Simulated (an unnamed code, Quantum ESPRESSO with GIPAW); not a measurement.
# CaClF (Rorisite): relaxing the structure ahead of an NMR calculation

Aim: relax the atoms of CaClF (Rorisite) and see how far that moves its NMR shieldings.

The geometry is computed with Quantum ESPRESSO with GIPAW 8.0dev (patched build); DFT, PBEsol, plane-wave PAW (pslibrary 1.0.0 recipes), relaxation.

### Step 1. Starting point

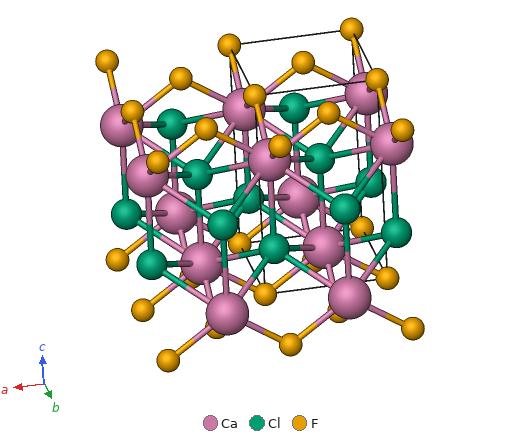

The starting structure, seen from a free direction (calcium pink, chlorine teal, fluorine orange). 2×2×1 cells are drawn. Some periodic images of atoms are drawn too.

### Step 2. Relaxation

The free atoms are relaxed at fixed cell.

File relax.in:

```
&control
  calculation = 'relax'
  prefix = 'x'
  outdir = './tmp/'
  pseudo_dir = './'
  nstep = 50
  forc_conv_thr = 6.0d-04
  etot_conv_thr = 1.0d-05
/
&system
  ibrav = 0
  nat = 6
  ntyp = 3
  ecutwfc = 50
  ecutrho = 330
  nbnd = 24
/
&electrons
  conv_thr = 1.0d-08
  mixing_beta = 0.7
  electron_maxstep = 100
/
&ions
/
ATOMIC_SPECIES
  Ca 40.078 Ca.pbesol-spn-kjpaw_psl.1.0.0-gipaw.UPF
  Cl 35.450 Cl.pbesol-n-kjpaw_psl.1.0.0-gipaw.UPF
  F 18.998 F.pbesol-n-kjpaw_psl.1.0.0-gipaw.UPF
CELL_PARAMETERS angstrom
  3.89400000 0.00000000 0.00000000
  0.00000000 3.89400000 0.00000000
  0.00000000 0.00000000 6.81800000
ATOMIC_POSITIONS crystal
  Ca 0.00000000 0.50000000 0.80380000
  Ca 0.50000000 0.00000000 0.19620000
  Cl 0.00000000 0.50000000 0.35680000
  Cl 0.50000000 0.00000000 0.64320000
  F 0.50000000 0.50000000 0.00000000
  F 0.00000000 0.00000000 0.00000000
K_POINTS automatic
  4 4 2 0 0 0
```

Command:

```console
$ mpirun -np 4 pw.x -nk 4 -in relax.in > relax.out
```

The log of the run:

```text
using ibrav=0 with symmetry is DISCOURAGED, use correct ibrav instead

     bravais-lattice index     =            0
     lattice parameter (alat)  =       7.3586  a.u.
     unit-cell volume          =     697.6627 (a.u.)^3
     number of atoms/cell      =            6
     number of atomic types    =            3
     number of electrons       =        48.00
     number of Kohn-Sham states=           24
     kinetic-energy cutoff     =      50.0000  Ry
     charge density cutoff     =     330.0000  Ry
     scf convergence threshold =      1.0E-08
     mixing beta               =       0.7000
     number of iterations used =            8  plain     mixing
     energy convergence thresh.=      1.0E-05
     force convergence thresh. =      6.0E-04
     Exchange-correlation= SLA-PW-PSX-PSC
                           (   1   4  10   8   0   0   0)
     nstep                     =           50

     celldm(1)=   7.358594  celldm(2)=   0.000000  celldm(3)=   0.000000
     celldm(4)=   0.000000  celldm(5)=   0.000000  celldm(6)=   0.000000

     crystal axes: (cart. coord. in units of alat)
               a(1) = (   1.000000   0.000000   0.000000 )
               a(2) = (   0.000000   1.000000   0.000000 )
               a(3) = (   0.000000   0.000000   1.750899 )

     reciprocal axes: (cart. coord. in units 2 pi/alat)
               b(1) = (  1.000000  0.000000  0.000000 )
               b(2) = (  0.000000  1.000000  0.000000 )
               b(3) = (  0.000000  0.000000  0.571135 )

     PseudoPot. # 1 for Ca read from file:
     ./Ca.pbesol-spn-kjpaw_psl.1.0.0-gipaw.UPF

     PseudoPot. # 2 for Cl read from file:
     ./Cl.pbesol-n-kjpaw_psl.1.0.0-gipaw.UPF

     PseudoPot. # 3 for F  read from file:
     ./F.pbesol-n-kjpaw_psl.1.0.0-gipaw.UPF

     atomic species   valence    mass     pseudopotential
     Ca               10.00    40.07800     Ca( 1.00)
     Cl                7.00    35.45000     Cl( 1.00)
     F                 7.00    18.99800     F ( 1.00)

     16 Sym. Ops., with inversion, found ( 8 have fractional translation)

   Cartesian axes

     site n.     atom                  positions (alat units)
         1        Ca     tau(   1) = (   0.0000000   0.5000000   1.4073725  )
         2        Ca     tau(   2) = (   0.5000000   0.0000000   0.3435263  )
         3        Cl     tau(   3) = (   0.0000000   0.5000000   0.6247207  )
         4        Cl     tau(   4) = (   0.5000000   0.0000000   1.1261781  )
         5        F      tau(   5) = (   0.5000000   0.5000000   0.0000000  )
         6        F      tau(   6) = (   0.0000000   0.0000000   0.0000000  )

     number of k points=    12
                       cart. coord. in units 2pi/alat
        k(    1) = (   0.0000000   0.0000000   0.0000000), wk =   0.0625000
        k(    2) = (   0.0000000   0.0000000  -0.2855676), wk =   0.0625000
        k(    3) = (   0.0000000   0.2500000   0.0000000), wk =   0.2500000
        k(    4) = (   0.0000000   0.2500000  -0.2855676), wk =   0.2500000
        k(    5) = (   0.0000000  -0.5000000   0.0000000), wk =   0.1250000
        k(    6) = (   0.0000000  -0.5000000  -0.2855676), wk =   0.1250000
        k(    7) = (   0.2500000   0.2500000   0.0000000), wk =   0.2500000
        k(    8) = (   0.2500000   0.2500000  -0.2855676), wk =   0.2500000
        k(    9) = (   0.2500000  -0.5000000   0.0000000), wk =   0.2500000
        k(   10) = (   0.2500000  -0.5000000  -0.2855676), wk =   0.2500000
        k(   11) = (  -0.5000000  -0.5000000   0.0000000), wk =   0.0625000
        k(   12) = (  -0.5000000  -0.5000000  -0.2855676), wk =   0.0625000

     Dense  grid:    70651 G-vectors     FFT dimensions: (  48,  48,  75)

     Smooth grid:    33357 G-vectors     FFT dimensions: (  36,  36,  60)

     Check: negative core charge=   -0.000002

     Initial potential from superposition of free atoms

     starting charge      47.9908, renormalised to      48.0000
     Starting wfcs are   32 randomized atomic wfcs

     Self-consistent Calculation

     iteration #  1     ecut=    50.00 Ry     beta= 0.70
     Davidson diagonalization with overlap
     ethr =  1.00E-02,  avg # of iterations =  1.8

     total energy              =    -537.63589635 Ry
     estimated scf accuracy    <       0.51904693 Ry

     iteration #  2     ecut=    50.00 Ry     beta= 0.70
     Davidson diagonalization with overlap
     ethr =  1.08E-03,  avg # of iterations =  6.3

     total energy              =    -537.88255605 Ry
     estimated scf accuracy    <       0.76762279 Ry

     iteration #  3     ecut=    50.00 Ry     beta= 0.70
     Davidson diagonalization with overlap
     ethr =  1.08E-03,  avg # of iterations =  4.2

     total energy              =    -538.00914387 Ry
     estimated scf accuracy    <       0.02217977 Ry

     iteration #  4     ecut=    50.00 Ry     beta= 0.70
     Davidson diagonalization with overlap
     ethr =  4.62E-05,  avg # of iterations =  6.2

     total energy              =    -538.03354325 Ry
     estimated scf accuracy    <       0.00264278 Ry

     iteration #  5     ecut=    50.00 Ry     beta= 0.70
     Davidson diagonalization with overlap
     ethr =  5.51E-06,  avg # of iterations =  6.5

     total energy              =    -538.03548643 Ry
     estimated scf accuracy    <       0.00109525 Ry

[...]
Diagonalizing with lowered threshold

[...]
End of self-consistent calculation
     [one-electron energies left out]

!    total energy              =    -538.03601390 Ry
     total all-electron energy =     -4960.918177 Ry
[...]
The total energy is the sum of the following terms:
     one-electron contribution =    -119.94122114 Ry
     hartree contribution      =      84.46520238 Ry
     xc contribution           =     -64.64078277 Ry
     ewald contribution        =    -211.42474643 Ry
     one-center paw contrib.   =    -226.49446594 Ry

     convergence has been achieved in   7 iterations

     Forces acting on atoms (cartesian axes, Ry/au):

[...]
Total force =     0.001652     Total SCF correction =     0.000063
     Energy error            =      4.1E-06 Ry
     Gradient error          =      1.1E-03 Ry/Bohr

     number of scf cycles    =   6
     number of bfgs steps    =   5

     energy             old  =    -538.0360097865 Ry
     energy             new  =    -538.0360139019 Ry

     CASE: energy            _new < energy            _old

     new trust radius        =       0.0023497298 bohr
     new conv_thr            =            1.0E-10 Ry

ATOMIC_POSITIONS (crystal)
[...]
XML data file
     NEW-OLD atomic charge density approx. for the potential

     Check: negative core charge=   -0.000002

     Self-consistent Calculation

[...]
Threshold (ethr) on eigenvalues was too large:
     Diagonalizing with lowered threshold

[...]
End of self-consistent calculation
     [one-electron energies left out]

!    total energy              =    -538.03601760 Ry
     total all-electron energy =     -4960.918181 Ry
[...]
The total energy is the sum of the following terms:
     one-electron contribution =    -120.05895707 Ry
     hartree contribution      =      84.52341574 Ry
     xc contribution           =     -64.64119438 Ry
     ewald contribution        =    -211.36480759 Ry
     one-center paw contrib.   =    -226.49447430 Ry

     convergence has been achieved in   8 iterations

     Forces acting on atoms (cartesian axes, Ry/au):

[...]
Total force =     0.001491     Total SCF correction =     0.000005
     Energy error            =      3.7E-06 Ry
     Gradient error          =      9.3E-04 Ry/Bohr

     number of scf cycles    =   7
     number of bfgs steps    =   6

     energy             old  =    -538.0360139019 Ry
     energy             new  =    -538.0360175957 Ry

     CASE: energy            _new < energy            _old

     new trust radius        =       0.0035245947 bohr
     new conv_thr            =            1.0E-10 Ry

ATOMIC_POSITIONS (crystal)
[...]
XML data file
     NEW-OLD atomic charge density approx. for the potential

     Check: negative core charge=   -0.000002

     Self-consistent Calculation

[...]
Threshold (ethr) on eigenvalues was too large:
     Diagonalizing with lowered threshold

[...]
total energy              =    -538.03602232 Ry
[...]
iteration #  3     ecut=    50.00 Ry     beta= 0.70
     Davidson diagonalization with overlap
     ethr =  2.84E-10,  avg # of iterations =  4.4

     total energy              =    -538.03602236 Ry
     estimated scf accuracy    <          6.2E-09 Ry

     iteration #  4     ecut=    50.00 Ry     beta= 0.70
     Davidson diagonalization with overlap
     ethr =  1.30E-11,  avg # of iterations =  6.5

     total energy              =    -538.03602237 Ry
     estimated scf accuracy    <          2.2E-09 Ry

     iteration #  5     ecut=    50.00 Ry     beta= 0.70
     Davidson diagonalization with overlap
     ethr =  4.68E-12,  avg # of iterations =  4.2

     total energy              =    -538.03602237 Ry
     estimated scf accuracy    <          2.0E-10 Ry

     iteration #  6     ecut=    50.00 Ry     beta= 0.70
     Davidson diagonalization with overlap
     ethr =  4.12E-13,  avg # of iterations =  7.2

     total energy              =    -538.03602237 Ry
     estimated scf accuracy    <          3.2E-10 Ry

     iteration #  7     ecut=    50.00 Ry     beta= 0.70
     Davidson diagonalization with overlap
     ethr =  4.12E-13,  avg # of iterations =  2.0

     End of self-consistent calculation
     [one-electron energies left out]

!    total energy              =    -538.03602237 Ry
     total all-electron energy =     -4960.918185 Ry
     estimated scf accuracy    <          8.0E-11 Ry

     The total energy is the sum of the following terms:
     one-electron contribution =    -120.17447212 Ry
     hartree contribution      =      84.58137586 Ry
     xc contribution           =     -64.64156252 Ry
     ewald contribution        =    -211.30687826 Ry
     one-center paw contrib.   =    -226.49448532 Ry

     convergence has been achieved in   7 iterations

     Forces acting on atoms (cartesian axes, Ry/au):

[...]
atom    2 type  1   force =     0.00000000    0.00000000    0.00051425
     atom    3 type  2   force =     0.00000000    0.00000000   -0.00059707
     atom    4 type  2   force =     0.00000000    0.00000000    0.00059707
     atom    5 type  3   force =     0.00000000    0.00000000    0.00000000
     atom    6 type  3   force =     0.00000000    0.00000000    0.00000000

     Total force =     0.001114     Total SCF correction =     0.000057
     Energy error            =      4.8E-06 Ry
     Gradient error          =      6.0E-04 Ry/Bohr

     bfgs converged in   8 scf cycles and   7 bfgs steps
     (criteria: energy <  1.0E-05 Ry, force <  6.0E-04 Ry/Bohr)

     End of BFGS Geometry Optimization

     Final energy             =    -538.0360223710 Ry

     File ./tmp/x.bfgs deleted, as requested
Begin final coordinates

ATOMIC_POSITIONS (crystal)
[...]
Ca               0.5000000000        0.0000000000        0.1930818373
Cl               0.0000000000        0.5000000000        0.3553784780
Cl               0.5000000000        0.0000000000        0.6446215220
F                0.5000000000        0.5000000000        0.0000000000
F                0.0000000000        0.0000000000        0.0000000000
End final coordinates

     XML data file, charge density, pseudopotentials, collected wavefunctions

   JOB DONE.
```

Elapsed: 2 min, on 4 MPI ranks of Arm Neoverse V1, shared host; peak memory 0.65 GiB.

Step by step:

| step | energy less that of the first step (eV) | largest force (eV/Å) |
| --- | --- | --- |
| 1 | 0.0000 | 0.1494 |
| 2 | -0.0009 | 0.1280 |
| 3 | -0.0017 | 0.1017 |
| 4 | -0.0026 | 0.0600 |
| 5 | -0.0032 | 0.0321 |
| 6 | -0.0033 | 0.0287 |
| 7 | -0.0033 | 0.0239 |
| 8 | -0.0034 | 0.0154 |

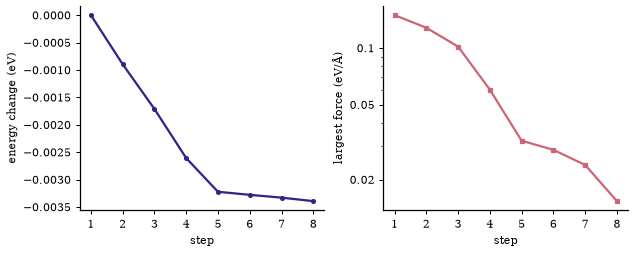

Energy and largest force along the relaxation.

The atoms that moved most (Å):

```
atom     dx     dy      dz  length
 Ca1  0.000  0.000   0.021   0.021
 Ca2  0.000  0.000  -0.021   0.021
 Cl3  0.000  0.000  -0.010   0.010
 Cl4  0.000  0.000   0.010   0.010
```

Final coordinates:

```
CELL_PARAMETERS angstrom
3.89400 0.00000 0.00000
0.00000 3.89400 0.00000
0.00000 0.00000 6.81800
ATOMIC_POSITIONS crystal
Ca 0.00000 0.50000 0.80692
Ca 0.50000 0.00000 0.19308
Cl 0.00000 0.50000 0.35538
Cl 0.50000 0.00000 0.64462
F 0.50000 0.50000 0.00000
F 0.00000 0.00000 0.00000
```

The relaxation ends 0.6 meV an atom lower, with a largest force of 0.015 eV/Å.

### Step 3. Shieldings on the relaxed structure

The current that a uniform magnetic field induces gives the shielding at each nucleus.

pw.x and gipaw.x (a patched development version of Quantum ESPRESSO), PBEsol, 55 Ry, mesh 4×4×3.

File nmr.in:

```
&inputgipaw
  job = 'nmr'
  prefix = 'x'
  tmp_dir = './tmp/'
  restart_mode = 'from_scratch'
  verbosity = 'low'
  q_gipaw = 0.01
  spline_ps = .true.
  conv_threshold = 1.0d-11
  use_nmr_macroscopic_shape = .false.
  pawproj(1) = .true.
  pawproj(2) = .true.
  pawproj(3) = .true.
/
```

Command:

```console
$ mpirun -np 4 gipaw.x -in nmr.in > nmr.out
```

The log of the run:

```text
[banner, memory and clock lines left out]
[a note of our patched build left out]

     Parallelizing q-star over 1 images

     IMPORTANT: XC functional enforced from input :
     Exchange-correlation= PBESOL
                           (   1   4  10   8   0   0   0)
     Any further DFT definition will be discarded
     Please, verify this is what you really want

     Check: negative core charge=   -0.000002
[...]
projs nearly linearly dependent: l=0  n1,n2= 1, 2  s=  0.99168239
[...]
alpha_pv=     75.6208 eV

     spline_ps is .false., expect some extrapolation errors

     q-space interpolation up to    66.00 Rydberg

     GIPAW job: nmr
     NMR macroscopic correction: no
[...]
Computing the magnetic susceptibility     isolve=0    ethr=  0.1000E-10
     Starting from scratch
     k-point #    1 of    12      pool #  1    cpu time:       1.3
[...]
End of magnetic susceptibility calculation

     f-sum rule (1st term):
           -47.5243          0.0000          0.0000
[...]
Atom  5  F   pos: (  0.500000  0.500000  0.000000)  para_lq sigma:        -314.10
[...]
Atom  6  F   pos: (  0.000000  0.000000  0.000000)  para_lq sigma:        -314.10
[...]
Total NMR chemical shifts in ppm: ---------------------------------------
     (adopting the Simpson convention for anisotropy and asymmetry)-----------

     Atom  1  Ca  pos: (  0.000000  0.500000  1.412832)  Total sigma:        1116.96
[...]
Ca      1    anisotropy:    -25.34    eta:    0.0000
[...]
Atom  2  Ca  pos: (  0.500000  0.000000  0.338067)  Total sigma:        1116.96
[...]
Atom  3  Cl  pos: (  0.000000  0.500000  0.622232)  Total sigma:         745.85
[...]
Cl      3    anisotropy:     -9.50    eta:    0.0000
[...]
Atom  4  Cl  pos: (  0.500000  0.000000  1.128667)  Total sigma:         745.85
[...]
Atom  5  F   pos: (  0.500000  0.500000  0.000000)  Total sigma:         169.77
[...]
F       5    anisotropy:     40.85    eta:    0.0000
[...]
Atom  6  F   pos: (  0.000000  0.000000  0.000000)  Total sigma:         169.77
[...]
```

Elapsed: 3.5 min, on 4 MPI ranks; peak memory 0.42 GiB.

Before and after:

```csv
site,atom no.,mean bond before (Å),after (Å),σ_iso before (ppm),after (ppm)
Ca,1,2.705,2.706,1117.4,1117.0
Cl,3,2.980,2.990,743.1,745.8
F,5,2.362,2.350,171.8,169.8
```

### Step 4. What came out

```json
{
  "σ_iso of Ca": "1117 ppm",
  "σ_iso of Cl": "745.8 ppm",
  "σ_iso of F": "169.8 ppm"
}
```

The largest change of shielding is +2.8 ppm, on Cl. The largest move of an atom is 0.021 Å in the cell's frame. Semilocal functionals place the empty 3d states of Ca too low, which is known to deshield neighbouring F too much. This build of gipaw.x prints that it is not audited and that its numbers are no references by themselves. The session's other runs are not shown; 0 of its 18 runs failed.

[Banner, clock, file and message-heading lines were taken out of the pw.x and gipaw.x logs.]

[Logs are printed without paths, hosts, clocks, repeated set-up lines and the standing remarks that a program may print on its own settings, such as how far it seeks lower states.]

[Hosts, paths, dates, database ids (printed as entryN), source tags and the programs' standing remarks are cut or masked in the printed files.]
